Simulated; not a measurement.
# Band structure of InSe, by element

A single layer of InSe with a hexagonal cell, 5.5 Å from its lowest to its highest nuclei; a = 4.000 Å in the plane. Computed with PBE (a plane-wave cutoff of 420 eV and 12 × 12 × 1 k-points). The size of the dots shows how much of each state lies on each element, as shares of the weight projected on atoms.

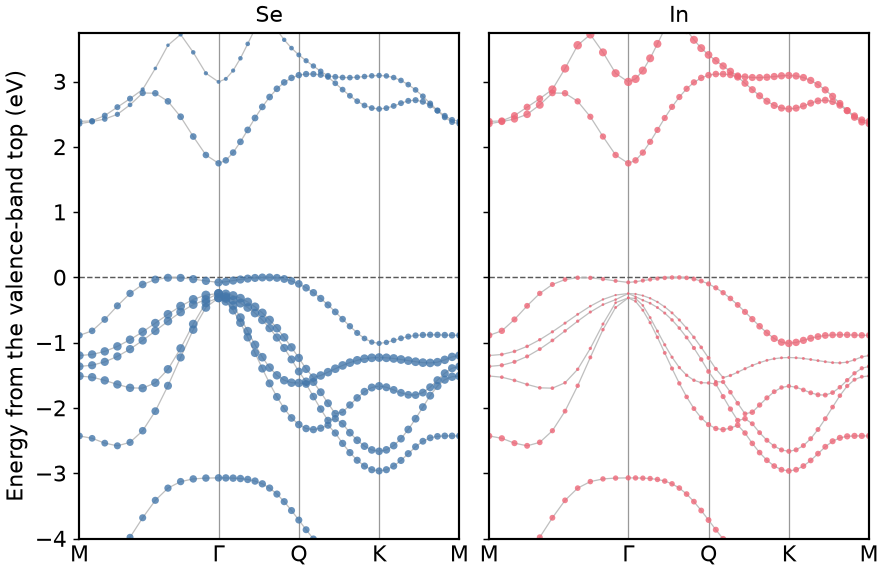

At the valence-band top, between Q and Γ (about 36 % of the way from Q), 76 % of the weight lies on Se and 24 % on In. At the conduction-band bottom, at Γ, 51 % of the weight lies on In and 49 % on Se. Along this path the valence-band top lies between Q and Γ (about 36 % of the way from Q) and the conduction-band bottom at Γ. That makes an indirect gap of 1.75 eV. Vertical transitions start at 1.82 eV, at Γ. Another maximum, between Γ and M (about 36 % of the way from Γ), lies only 5 meV lower. PBE as a rule gives too small a gap, so the measured one is probably larger. Spin–orbit coupling is left out.

Cost of the run (SCF and bands, PBE, InSe, 4 atoms, k-mesh 12×12×1, cutoff 420 eV): 24 s of wall time on 4 threads of AMD EPYC (Zen 3), shared host.
